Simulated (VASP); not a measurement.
# The band structure of InAgTe₂

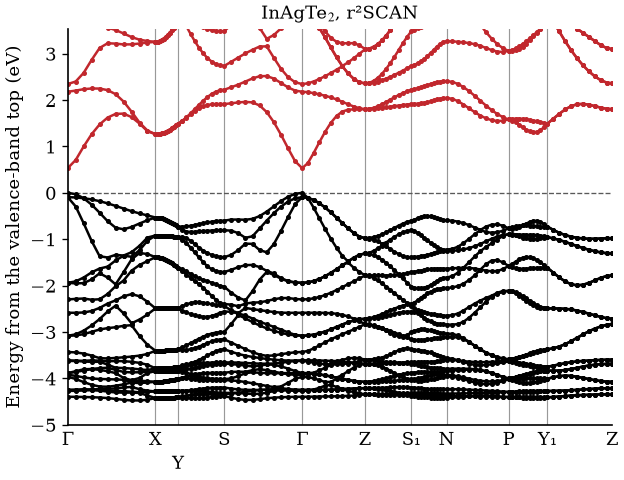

InAgTe₂ (space group I4̄2d, No. 122), with a = 6.512 Å and c = 12.819 Å. The bands below were calculated in VASP with the r²SCAN functional (5 × 5 × 5 k-points). Dots are the computed points. Zero is the top of the valence band.

Both band edges lie at Γ on this path. The gap is 0.53 eV and direct on this path, to within 0.01 eV. The top valence bands (20 of them) reach down to −4.5 eV. No spin–orbit coupling is included, which for Te and In changes the bands noticeably.

```
point  highest filled (eV)  lowest empty (eV)  difference (eV)
    Γ                 0.00               0.53             0.53
    X                −0.53               1.26             1.80
    Y                −0.73               1.49             2.22
    S                −0.60               1.91             2.51
    Z                −0.98               1.80             2.78
   S₁                −0.60               1.91             2.51
    N                −0.59               2.05             2.64
    P                −0.77               1.58             2.35
   Y₁                −0.73               1.49             2.22
```

Cost of the run (VASP, SCF and bands, r2SCAN, InAgTe2, 8 atoms, k-mesh 5×5×5, cutoff 400 eV): 37 min of wall time on 4 MPI ranks of AMD EPYC 7R43 (Zen 3), shared host.
